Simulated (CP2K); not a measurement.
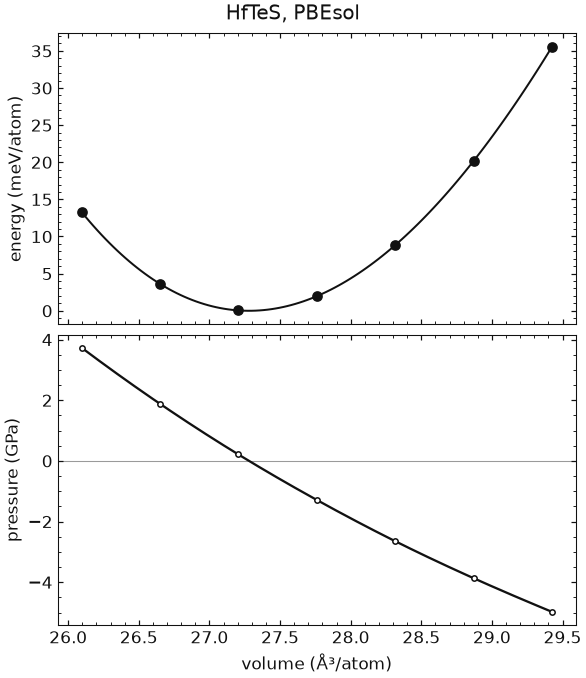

The picture above shows the energy and pressure against volume for HfTeS, space group P3m1 (No. 156).

Structure:
```
Hf Te S
1.0
     3.81538    0.00000    0.00000
    -1.90769    3.30422    0.00000
     0.00000    0.00000    6.60612
Hf Te S
1 1 1
Direct
  0.33333 0.66667 0.02986
  0.00000 0.00000 0.74743
  0.66667 0.33333 0.22271
```

How it was computed, with CP2K 2026.2: DFT in Gaussian orbitals with a plane-wave density, no spin polarisation; energies at scaled volumes of the given cell, shape and fractions fixed, counted from the fit's minimum, third-order Birch-Murnaghan fit. Level: PBEsol.

```
         setting                                                                                                                                         value
          k mesh                                                                                                                                         8×8×4
     occupations                                                                                                                                   Fermi–Dirac
  smearing width                                                                                                                                       0.05 eV
      potentials                                                                                                                   GTH PBE with UZH TZVP basis
  density cutoff                                                                                                                                       6123 eV
program settings  ngrids 4, basis sets Hf TZVP-MOLOPT-PBE-GTH-q12, basis sets Te TZVP-MOLOPT-PBE-GTH-q6, basis sets S TZVP-MOLOPT-PBE-GTH-q6, cutoff ry 450 Ry
```

**Give the fitted equation-of-state parameters.**

A third-order Birch–Murnaghan fit gives V0 = 27.28 Å³/atom, B0 = 76.8 GPa and B′ = 4.1.

**What does the pressure do across the range?**

It falls from 3.73 GPa at volume 26.10 Å³/atom to −4.98 GPa at 29.43 Å³/atom, and changes sign near 27.28 Å³/atom.

Limits of the calculation: shape and atomic fractions are frozen while scaling, which makes layered, chain and framework solids too stiff.

Time and hardware: the PBEsol equation of state behind this (3 atoms in its input) needed 3 min of wall time on one thread of Arm Neoverse V1. The host was shared with other jobs.
